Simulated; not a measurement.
# CO2: a jump into a vacancy on the C sites, part 2 of 4

Aim: for CO2, estimate the barrier for vacancy migration on the C sites.

DFT PBE+D3(BJ), scalar-relativistic, plane waves, PAW.

**4. The atom set half-way, relaxed in that symmetry**

File input.yaml:

```yaml
crystal:
  lattice:
    - [-5.5911398134, 5.0266817924, 0.0]
    - [5.5911398134, 5.0266817924, 0.0]
    - [0.0, -5.0266817924, -6.7430433132]
  atoms:
    - { symbol: C, position: [0.5, 0.25, 0.0] }
    - { symbol: C, position: [0.0, 0.0, 0.0] }
    - { symbol: C, position: [0.0, 0.5, 0.0] }
    - { symbol: C, position: [1.0, 1.0, 0.5] }
    - { symbol: C, position: [1.0, 0.5, 0.5] }
    - { symbol: C, position: [0.5, 1.0, 0.5] }
    - { symbol: C, position: [0.5, 0.5, 0.5] }
    - { symbol: O, position: [0.6450518689, 0.6450518689, 0.1033812959] }
    - { symbol: O, position: [0.6450518689, 0.1450518689, 0.1033812959] }
    - { symbol: O, position: [0.1450518689, 0.6450518689, 0.1033812959] }
    - { symbol: O, position: [0.1450518689, 0.1450518689, 0.1033812959] }
    - { symbol: O, position: [0.3549481311, 0.3549481311, 0.8966187041] }
    - { symbol: O, position: [0.3549481311, 0.8549481311, 0.8966187041] }
    - { symbol: O, position: [0.8549481311, 0.3549481311, 0.8966187041] }
    - { symbol: O, position: [0.8549481311, 0.8549481311, 0.8966187041] }
    - { symbol: O, position: [0.958329427, 0.958329427, 0.6033812959] }
    - { symbol: O, position: [0.958329427, 0.458329427, 0.6033812959] }
    - { symbol: O, position: [0.458329427, 0.958329427, 0.6033812959] }
    - { symbol: O, position: [0.458329427, 0.458329427, 0.6033812959] }
    - { symbol: O, position: [0.041670573, 0.041670573, 0.3966187041] }
    - { symbol: O, position: [0.041670573, 0.541670573, 0.3966187041] }
    - { symbol: O, position: [0.541670573, 0.041670573, 0.3966187041] }
    - { symbol: O, position: [0.541670573, 0.541670573, 0.3966187041] }
total_charge: -4
basis:
  ecutwfc: 420
kpoints:
  mp_grid: { grid: [4, 4, 4] }
hamiltonian:
  xc: pbe
  dispersion: d3bj
scf:
  occupations: { method: gaussian, width: 0.05 }
output:
  forces: true
  stress: true
  eigenvalues: true
  write_density: true
  write_potential: true
  elf: true
  volumetric_format: npy
relax:
  adjacent_minimum: "off"
  f_tol: 0.02
  max_steps: 60
  escape_saddle: false
```

Command:

```
dft run input.yaml --threads 4 --pin off --max-ram 9216MiB --backend cpu --events-out ev --progress --plain --runs-dir out
```

The program printed:

```text
Warning: output.stress: scf.convergence.dr2_threshold = 1e-7 eV (the SCF's general default) is looser than the 2.3e-9 eV advised for a printed stress (1e-10 eV for each atom of the cell: 23). What an SCF threshold leaves in a stress goes as its square root, and in the free energy as the threshold itself, and one threshold admits the most on a small cell: of the crystals measured, under no hybrid functional and no lock of the moments, on runs that ended without the residual-converged pass, on stresses that held no estimate of that error, the worst erred by over 100 MPa in a component at 1e-7 eV an atom and by under 5 at 1e-10. Every solve of this run answers to scf.convergence.dr2_threshold, and the tensor of one is reported: a single SCF on the reported geometry and on this run's grids (its basis.xc_grid and basis.ecutrho_ratio typed), with scf.convergence.dr2_threshold at 2.3e-9 eV or tighter, prints it and tightens no other solve. Else set scf.convergence.dr2_threshold to 2.3e-9 eV or tighter. The threshold is an SCF's pass mark: one that does not reach it within its budget of iterations ends unconverged, or closes short of it on a stop that the run arms, and scf.convergence.dr2_threshold's page says what that costs each kind of run
Warning: RAYON_NUM_THREADS=4 ignored (pool sized by the plan → 4); use --threads N
Engine: dft, aarch64-unknown-linux-gnu
Pseudopotentials: kind: paw
Pseudopotential: C, paw, valence charge 4, recommended cutoff 420 eV (normal), C.paw
Pseudopotential: O, paw, valence charge 6, recommended cutoff 420 eV (normal), O.paw
Functional definition: PBE
  parameter kappa = 0.804
  parameter beta = 0.06672455060314922
  exchange = pbe_x(kappa = kappa, mu = beta*pi^2/3)
  correlation = pbe_c(beta = beta)
Crystal: 23 atoms, lattice volume = 379.025 Å³
Basis set: ecut = 420 eV, 7421 PW (Γ), exchange–correlation on 108×108×120 points (8 copies of the dense FFT grid, shifted against one another)
Bands: 87, of which v1, the nominal top of the filled ones, is band 64 counted from 1 (63 counted from 0)
Symmetry: 2 space group operations
Space group: P-1 (ITA 2), of the structure as read, at distance tolerance 7.2e-5 Å
k-points: 36 of 64
Non-local potential: C, projectors of the file, l = 0: 2, l = 1: 2, l = 2: 1
Non-local potential: O, projectors of the file, l = 0: 2, l = 1: 2, l = 2: 1
PAW form: soft (Blöchl's): semilocal exchange-correlation on the pseudo side does not see the compensation charge
PAW one-centre angular grid: C, 110 points (default); XC on 64 Gauss nodes
PAW one-centre angular grid: O, 110 points (default); XC on 64 Gauss nodes
Initial density: superposition of atomic densities (neutral atoms scaled as one to the charged cell's electrons: chi_scale 0, normalization atom), corrected by the library's trained network
Initial wavefunctions: pseudopotential atomic-orbital guess
Functional: x = pbe(κ = 0.804, μ = 0.2195149727645171), c = pbe(β = 0.06672455060314922)
SCF iter   1: F=—  HF=-10816.458483 eV  |F-HF|=—  |Δ(HF+E_count)|=         —  Δρ=8.47e-2  dr2=4.29e1  ethr=1.77e-3  ⟨swp⟩=6.2  Hψ=12646  notcnv=0  defer=286
preconditioner: auto → Resta (q_TF=auto, 2.277 Å⁻¹)  ε∞=3.3  [insulator: Δε(μ)=1.177 eV  Ē_g=14.142 eV  σ=0.050 eV  W_gap=1.00  n_scr=70 (ndim 8)  ℏωp=21.6 eV  f_vac=0.207  D(μ)=0.00/eV (n_scr^D=0)  ε∞_Penn≈3.3]
SCF iter   2: F=—  HF=-10819.005937 eV  |F-HF|=—  |Δ(HF+E_count)|=    2.55e0  Δρ=1.68e-1  dr2=1.75e2  ethr=1.77e-3  ⟨swp⟩=3.8  Hψ=7697  notcnv=0  defer=602  recentre
preconditioner: auto → LDOS  [metal: Δε(μ)=0.005 eV  Ē_g=10.804 eV  σ=0.050 eV  W_gap=0.05  n_scr=70 (ndim 8)  ℏωp=19.1 eV  f_vac=0.189  D(μ)=24.57/eV (n_scr^D=256)  β→1.0]
SCF iter   3: F=—  HF=-10809.663001 eV  |F-HF|=—  |Δ(HF+E_count)|=    9.34e0  Δρ=5.56e-2  dr2=2.43e1  ethr=1.77e-3  ⟨swp⟩=3.0  Hψ=6531  notcnv=0  defer=538
SCF iter   4: F=—  HF=-10804.764282 eV  |F-HF|=—  |Δ(HF+E_count)|=    4.90e0  Δρ=2.40e-2  dr2=2.83e0  ethr=1.77e-3  ⟨swp⟩=2.8  Hψ=5717  notcnv=0  defer=604
SCF iter   5: F=—  HF=-10804.366445 eV  |F-HF|=—  |Δ(HF+E_count)|=   3.98e-1  Δρ=3.42e-2  dr2=6.07e0  ethr=1.77e-3  ⟨swp⟩=2.6  Hψ=5548  notcnv=0  defer=593
SCF iter   6: F=—  HF=-10804.118638 eV  |F-HF|=—  |Δ(HF+E_count)|=   2.48e-1  Δρ=6.03e-3  dr2=3.22e-1  ethr=1.77e-3  ⟨swp⟩=2.4  Hψ=3947  notcnv=0  defer=513
SCF iter   7: F=—  HF=-10804.111585 eV  |F-HF|=—  |Δ(HF+E_count)|=   7.05e-3  Δρ=4.76e-3  dr2=1.75e-1  ethr=2.52e-4  ⟨swp⟩=3.8  Hψ=4661  notcnv=0  defer=513
SCF iter   8: F=—  HF=-10804.098010 eV  |F-HF|=—  |Δ(HF+E_count)|=   1.36e-2  Δρ=2.62e-3  dr2=5.06e-2  ethr=1.37e-4  ⟨swp⟩=2.3  Hψ=4139  notcnv=0  defer=513
SCF iter   9: F=—  HF=-10804.095143 eV  |F-HF|=—  |Δ(HF+E_count)|=   2.87e-3  Δρ=7.71e-4  dr2=2.93e-3  ethr=3.95e-5  ⟨swp⟩=2.1  Hψ=3794  notcnv=0  defer=510
SCF iter  10: F=—  HF=-10804.095233 eV  |F-HF|=—  |Δ(HF+E_count)|=   8.99e-5  Δρ=3.29e-4  dr2=5.12e-4  ethr=2.29e-6  ⟨swp⟩=2.1  Hψ=5043  notcnv=0  defer=516
SCF iter  11: F=—  HF=-10804.095299 eV  |F-HF|=—  |Δ(HF+E_count)|=   6.56e-5  Δρ=1.38e-4  dr2=1.16e-4  ethr=4.00e-7  ⟨swp⟩=2.2  Hψ=4028  notcnv=0  defer=516
SCF iter  12: F=—  HF=-10804.095305 eV  |F-HF|=—  |Δ(HF+E_count)|=   6.07e-6  Δρ=5.55e-5  dr2=1.23e-5  ethr=9.05e-8  ⟨swp⟩=2.1  Hψ=4024  notcnv=0  defer=516
SCF iter  13: F=-10804.095305 eV  HF=-10804.095307 eV  |F-HF|=2.33e-6  |Δ(HF+E_count)|=   2.09e-6  Δρ=3.15e-5  dr2=4.53e-6  ethr=7.81e-9  ⟨swp⟩=23.7  Hψ=31824  notcnv=0
SCF 1 converged in 13 iterations: F = -10804.095305 eV  dr2 = 4.53e-6
  Residual-converged pass: ⟨swp⟩=1.0  Hψ=3276  notcnv=0  max |occ|·‖R‖ = 7.0e-9 eV (tolerance 1.0e-8 eV)  dr2=4.53e-6  dr2_onsite=1.32e-7  max |Δocc| = 6.5e-11
relax step   1: F+E_penalty+E_count = -10804.09530474 eV  Δ(F+E_penalty+E_count) = +0.000e0 eV  max|allowed force component| = 5.632e0 eV/Å  Δτ_max = 0.0000 Å  (13 SCF iters, dr2 threshold 1.00e-5 eV, accepted)
[... from here on, the SCF cycles and remarks between the steps are left out ...]
relax step   2: F+E_penalty+E_count = -10807.26724936 eV  Δ(F+E_penalty+E_count) = -3.172e0 eV  max|allowed force component| = 6.945e0 eV/Å  Δτ_max = 0.1945 Å  (14 SCF iters, dr2 threshold 1.00e-4 eV, accepted)
relax step   3: F+E_penalty+E_count = -10810.10483714 eV  Δ(F+E_penalty+E_count) = -2.838e0 eV  max|allowed force component| = 6.080e0 eV/Å  Δτ_max = 0.1987 Å  (9 SCF iters, dr2 threshold 1.00e-4 eV, accepted)
relax step   4: F+E_penalty+E_count = -10812.13264952 eV  Δ(F+E_penalty+E_count) = -2.028e0 eV  max|allowed force component| = 2.404e0 eV/Å  Δτ_max = 0.1947 Å  (8 SCF iters, dr2 threshold 1.00e-4 eV, accepted)
relax step   5: F+E_penalty+E_count = -10813.04144025 eV  Δ(F+E_penalty+E_count) = -9.088e-1 eV  max|allowed force component| = 2.761e0 eV/Å  Δτ_max = 0.1948 Å  (8 SCF iters, dr2 threshold 1.00e-4 eV, accepted)
relax step   6: F+E_penalty+E_count = -10814.44871582 eV  Δ(F+E_penalty+E_count) = -1.407e0 eV  max|allowed force component| = 3.235e0 eV/Å  Δτ_max = 0.1922 Å  (8 SCF iters, dr2 threshold 1.00e-4 eV, accepted)
relax step   7: F+E_penalty+E_count = -10816.42533351 eV  Δ(F+E_penalty+E_count) = -1.977e0 eV  max|allowed force component| = 3.228e0 eV/Å  Δτ_max = 0.1951 Å  (9 SCF iters, dr2 threshold 1.00e-4 eV, accepted)
relax step   8: F+E_penalty+E_count = -10818.47728870 eV  Δ(F+E_penalty+E_count) = -2.052e0 eV  max|allowed force component| = 2.150e0 eV/Å  Δτ_max = 0.1944 Å  (9 SCF iters, dr2 threshold 1.00e-4 eV, accepted)
relax step   9: F+E_penalty+E_count = -10820.02099103 eV  Δ(F+E_penalty+E_count) = -1.544e0 eV  max|allowed force component| = 2.018e0 eV/Å  Δτ_max = 0.1957 Å  (8 SCF iters, dr2 threshold 1.00e-4 eV, accepted)
relax step  10: F+E_penalty+E_count = -10821.71853063 eV  Δ(F+E_penalty+E_count) = -1.698e0 eV  max|allowed force component| = 1.713e0 eV/Å  Δτ_max = 0.1936 Å  (8 SCF iters, dr2 threshold 1.00e-4 eV, accepted)
relax step  11: F+E_penalty+E_count = -10822.32358268 eV  Δ(F+E_penalty+E_count) = -6.051e-1 eV  max|allowed force component| = 2.510e0 eV/Å  Δτ_max = 0.1932 Å  (7 SCF iters, dr2 threshold 1.00e-4 eV, accepted)
relax step  12: F+E_penalty+E_count = -10822.60534926 eV  Δ(F+E_penalty+E_count) = -2.818e-1 eV  max|allowed force component| = 9.835e-1 eV/Å  Δτ_max = 0.2000 Å  (7 SCF iters, dr2 threshold 1.00e-4 eV, accepted)
relax step  13: F+E_penalty+E_count = -10822.71425668 eV  Δ(F+E_penalty+E_count) = -1.089e-1 eV  max|allowed force component| = 6.004e-1 eV/Å  Δτ_max = 0.2000 Å  (7 SCF iters, dr2 threshold 1.00e-4 eV, accepted)
relax step  14: F+E_penalty+E_count = -10822.79375824 eV  Δ(F+E_penalty+E_count) = -7.950e-2 eV  max|allowed force component| = 2.951e-1 eV/Å  Δτ_max = 0.2000 Å  (7 SCF iters, dr2 threshold 5.53e-5 eV, accepted)
relax step  15: F+E_penalty+E_count = -10822.80546364 eV  Δ(F+E_penalty+E_count) = -1.171e-2 eV  max|allowed force component| = 1.849e-1 eV/Å  Δτ_max = 0.2000 Å  (7 SCF iters, dr2 threshold 2.10e-5 eV, accepted)
relax step  16: F+E_penalty+E_count = -10822.82319608 eV  Δ(F+E_penalty+E_count) = -1.773e-2 eV  max|allowed force component| = 6.960e-2 eV/Å  Δτ_max = 0.1155 Å  (7 SCF iters, dr2 threshold 8.26e-6 eV, accepted)
relax step  17: F+E_penalty+E_count = -10822.82728327 eV  Δ(F+E_penalty+E_count) = -4.087e-3 eV  max|allowed force component| = 3.938e-2 eV/Å  Δτ_max = 0.0554 Å  (8 SCF iters, dr2 threshold 6.87e-7 eV, accepted)
relax step  18: F+E_penalty+E_count = -10822.82846935 eV  Δ(F+E_penalty+E_count) = -1.186e-3 eV  max|allowed force component| = 1.085e-2 eV/Å  Δτ_max = 0.0177 Å  (8 SCF iters, accepted)
relax step  19: F+E_penalty+E_count = -10822.82901358 eV  Δ(F+E_penalty+E_count) = -5.442e-4 eV  max|allowed force component| = 3.530e-2 eV/Å  Δτ_max = 0.0251 Å  (8 SCF iters, accepted)
relax step  20: F+E_penalty+E_count = -10822.82895245 eV  Δ(F+E_penalty+E_count) = +6.112e-5 eV  max|allowed force component| = 7.031e-2 eV/Å  Δτ_max = 0.0446 Å  (9 SCF iters, rejected (line search))
relax step  21: F+E_penalty+E_count = -10822.82951528 eV  Δ(F+E_penalty+E_count) = -5.017e-4 eV  max|allowed force component| = 2.290e-2 eV/Å  Δτ_max = 0.0218 Å  (8 SCF iters, accepted)
relax step  22: F+E_penalty+E_count = -10822.82971981 eV  Δ(F+E_penalty+E_count) = -2.045e-4 eV  max|allowed force component| = 5.200e-2 eV/Å  Δτ_max = 0.0246 Å  (8 SCF iters, accepted)
relax step  23: F+E_penalty+E_count = -10822.82976023 eV  Δ(F+E_penalty+E_count) = -4.042e-5 eV  max|allowed force component| = 3.998e-2 eV/Å  Δτ_max = 0.0036 Å  (4 SCF iters, dr2 threshold 1.14e-6 eV, accepted)
relax step  24: F+E_penalty+E_count = -10822.82979191 eV  Δ(F+E_penalty+E_count) = -3.168e-5 eV  max|allowed force component| = 1.428e-2 eV/Å  Δτ_max = 0.0035 Å  (5 SCF iters, dr2 threshold 9.45e-7 eV, accepted)
relax step  25: F+E_penalty+E_count = -10822.82979195 eV  Δ(F+E_penalty+E_count) = -3.391e-8 eV  max|allowed force component| = 1.432e-2 eV/Å  Δτ_max = 0.0000 Å  (2 SCF iters, accepted)
SCF converged after 2 iterations
Free energy (F): -10822.829792 eV
Harris-Foulkes:  -10822.829792 eV  (|F-HF|=1.70e-8)
Internal energy: -10822.829792 eV  (E = F + TS)
E sigma→0 (E₀):  -10822.829792 eV
Fermi energy:    1.889133 eV
--- Per-component energies (eV) ---
  E_band       = -1147.339795
  E_kinetic    = 3449.467234
  E_local      = -11047.643567  (includes V_loc(G=0)·N_el)
  E_nonlocal   = 970.993000
  E_hartree    = 4017.527521
  E_xc         = -1522.739047
  E_vxc        = -1928.356987  (∫ρ·V_xc dr)
  E_paw        = -3230.894931  (= ΣΔE_a)
  E_vpaw       = -626.893294  (= ΣTr[D̂ρ^β])
  E_aug_tail   = 0.039679  (compensation charges beyond the density's cutoff)
  E_ewald      = -3458.249699
  E_disp       = -1.329983  (pairwise vdW)
  E_smearing   = -0.000000  (= −TS)
  E_closure    = 0.000000  (closes the sum)
  E_deformation_potential = -25.761235  (in the stress; not in F)
  Σ components = -10822.829792   (vs F -10822.829792, Δ=0.00e0)
--- Forces (eV/Å), atoms counted from 1 ---
  atom   1  C      0.00000000     0.00000000     0.00000000
  atom   2  C      0.00231802     0.00731037     0.00567103
  atom   3  C     -0.00231802    -0.00731037    -0.00567103
  atom   4  C      0.01432077     0.00250901     0.00886694
  atom   5  C     -0.01432077    -0.00250901    -0.00886694
  atom   6  C     -0.00589194     0.00014690     0.00058705
  atom   7  C      0.00589194    -0.00014690    -0.00058705
  atom   8  O     -0.00312257     0.00423205    -0.00215913
  atom   9  O     -0.00866288    -0.00374829    -0.00478893
  atom  10  O      0.00247871     0.00163632     0.00156451
  atom  11  O     -0.00104049    -0.00280307    -0.00057590
  atom  12  O      0.00866288     0.00374829     0.00478893
  atom  13  O      0.00312257    -0.00423205     0.00215913
  atom  14  O      0.00104049     0.00280307     0.00057590
  atom  15  O     -0.00247871    -0.00163632    -0.00156451
  atom  16  O     -0.00577188    -0.00385259    -0.00265513
  atom  17  O      0.00667576     0.00008466     0.00149775
  atom  18  O      0.00273514    -0.00000595    -0.00032951
  atom  19  O     -0.00228736    -0.00059897     0.00085484
  atom  20  O     -0.00667576    -0.00008466    -0.00149775
  atom  21  O      0.00577188     0.00385259     0.00265513
  atom  22  O      0.00228736     0.00059897    -0.00085484
  atom  23  O     -0.00273514     0.00000595     0.00032951
  max |Σ_I F_I| component: 1.30e-18 eV/Å
--- Stress (GPa, compression-positive) ---
       -1.360806       0.390676       0.144561
        0.390688      -2.133113       0.274303
        0.144564       0.274288      -1.761515
  P = ⅓ Tr σ = -1.7518 GPa (-17.518 kbar)
--- Band table (eV; the first three rows and the last of 36) ---
  k-point 0: bands = ["-24.3215", "-24.2118", "-24.1230", "-23.3337", "-23.2048", "-23.1582", "-22.1383", "-22.0817", "-20.9628", "-20.9515", "-19.0065", "-19.0058", "-18.7465", "-18.7365", "-18.6677", "-18.6455", "-10.0051", "-9.9711", "-9.1081", "-9.0242", "-8.8953", "-8.2387", "-8.2046", "-7.9401", "-7.8879", "-7.8396", "-7.7440", "-7.6844", "-7.6110", "-7.3586", "-6.5608", "-6.4746", "-6.1934", "-5.9586", "-5.9366", "-5.5920", "-5.5458", "-5.5404", "-4.8675", "-4.8359", "-4.8310", "-4.6386", "-4.3774", "-4.2839", "-4.1919", "-4.1176", "-3.9697", "-3.9207", "-3.8490", "-3.8196", "-2.0319", "-2.0046", "-1.8247", "-1.8041", "-1.3031", "-1.1869", "-1.1133", "-1.0574", "-0.9293", "-0.7759", "-0.4181", "-0.4157", "-0.2311", "-0.2003", "3.9566", "4.1073", "4.4775", "4.5455", "4.6571", "4.7730", "4.8648", "5.3806", "5.4870", "6.2478", "6.3060", "6.4652", "6.9037", "6.9736", "7.3777", "7.6356", "8.1811", "8.3779", "8.4585", "8.7837", "8.8417", "9.1065", "9.6102"]
[... 3 lines left out ...]
--- Relaxed structure (25 steps of the walk, 24 accepted, 0 SCFs on fresh bases) ---
  F+E_penalty+E_count = -10822.82979195 eV   max|allowed force component| = 1.432e-2 eV/Å
  atoms:
    - { symbol: C, position: [0.5, 0.25, -4.306328935454367e-19] }
    - { symbol: C, position: [0.04034545851284542, -0.08239604773141489, -0.10788125922808664] }
    - { symbol: C, position: [-0.04034545851284531, 0.5823960477314148, 0.10788125922808664] }
    - { symbol: C, position: [0.949589648964318, 0.8967341547317967, 0.3815853452016502] }
    - { symbol: C, position: [1.0504103510356821, 0.6032658452682034, 0.6184146547983501] }
    - { symbol: C, position: [0.48996125739643015, 1.0050249346621205, 0.4730405890534947] }
    - { symbol: C, position: [0.5100387426035699, 0.4949750653378794, 0.5269594109465054] }
    - { symbol: O, position: [0.858339906079536, 0.6952537956762974, 0.21068867847096504] }
    - { symbol: O, position: [0.593816862686562, 0.16086435049404707, 0.06833024355935248] }
    - { symbol: O, position: [0.13980783676135813, 0.6640331393539844, 0.16001575175367672] }
    - { symbol: O, position: [0.16053385548958657, 0.09223875579266477, 0.024666804683470458] }
    - { symbol: O, position: [0.40618313731343814, 0.3391356495059532, 0.931669756440648] }
    - { symbol: O, position: [0.14166009392046375, 0.8047462043237025, 0.7893113215290348] }
    - { symbol: O, position: [0.8394661445104135, 0.4077612442073352, 0.9753331953165294] }
    - { symbol: O, position: [0.8601921632386419, 0.8359668606460156, 0.8399842482463235] }
    - { symbol: O, position: [0.8439494283187403, 0.925209279010917, 0.46723303532629323] }
    - { symbol: O, position: [0.8923551031430477, 0.4848976296942569, 0.5795073405558561] }
    - { symbol: O, position: [0.5107468124795392, 0.9722796230331467, 0.602631788506352] }
    - { symbol: O, position: [0.5224279053504062, 0.4552254578451508, 0.6507331753659933] }
    - { symbol: O, position: [0.10764489685695233, 0.015102370305743185, 0.42049265944414405] }
    - { symbol: O, position: [0.15605057168125996, 0.5747907209890832, 0.532766964673707] }
    - { symbol: O, position: [0.47757209464959405, 0.04477454215484941, 0.34926682463400693] }
    - { symbol: O, position: [0.48925318752046093, 0.5277203769668535, 0.3973682114936484] }
```

Run time: 14 min. Hardware: 4 threads of Arm Neoverse V1, shared host; peak memory 1.6 GiB.

Step by step:

```
step  energy from step 1 (eV/cell)  largest force component (eV/Å)
   1                        0.0000                          5.6316
   2                       -3.1719                          6.9446
   3                       -6.0095                          6.0799
   4                       -8.0373                          2.4037
   5                       -8.9461                          2.7609
   6                      -10.3534                          3.2348
   7                      -12.3300                          3.2283
   8                      -14.3820                          2.1498
   9                      -15.9257                          2.0179
  10                      -17.6232                          1.7131
  11                      -18.2283                          2.5101
  12                      -18.5100                          0.9835
  13                      -18.6190                          0.6004
  14                      -18.6985                          0.2951
  15                      -18.7102                          0.1849
  16                      -18.7279                          0.0696
  17                      -18.7320                          0.0394
  18                      -18.7332                          0.0108
  19                      -18.7337                          0.0353
  20                      -18.7336                          0.0703
  21                      -18.7342                          0.0229
  22                      -18.7344                          0.0520
  23                      -18.7345                          0.0400
  24                      -18.7345                          0.0143
  25                      -18.7345                          0.0143
```

Step 1 is the start. Step 20 was tried and not accepted.

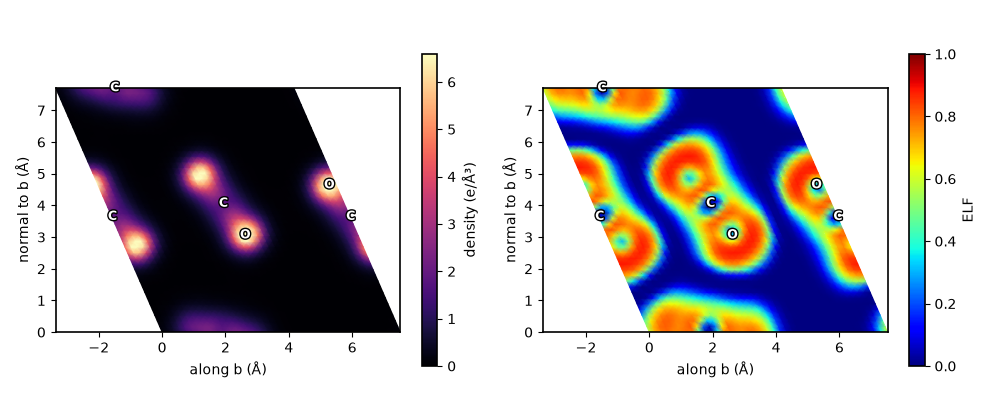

Density (left) and ELF (right) in a lattice plane of the grid's cell (edges 7.52 and 8.41 Å, at 0.500 of the third edge), which holds C and O. Only atoms in the plane are labelled; the density scale stops at 6.59 e/Å³. Both are smooth fields of the valence electrons: close to the nuclei they are not physical.

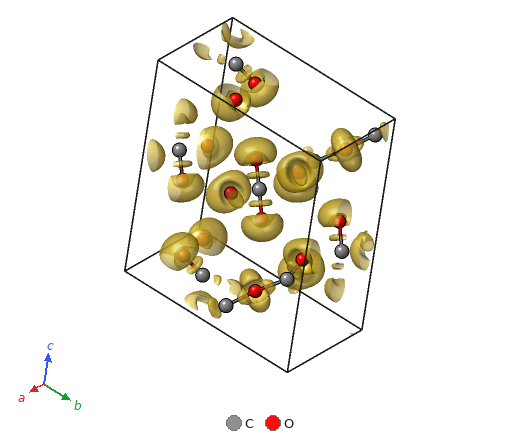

Surface of ELF = 0.79, drawn in one cell.

The highest ELF values outside the cores: 0.91 beside O, off the lines to its neighbours, 0.7 Å from O; 0.85 on the C–O line, 0.6 Å from C; 0.84 on the O–C line, 0.7 Å from O.

[end of part 2 of 4]
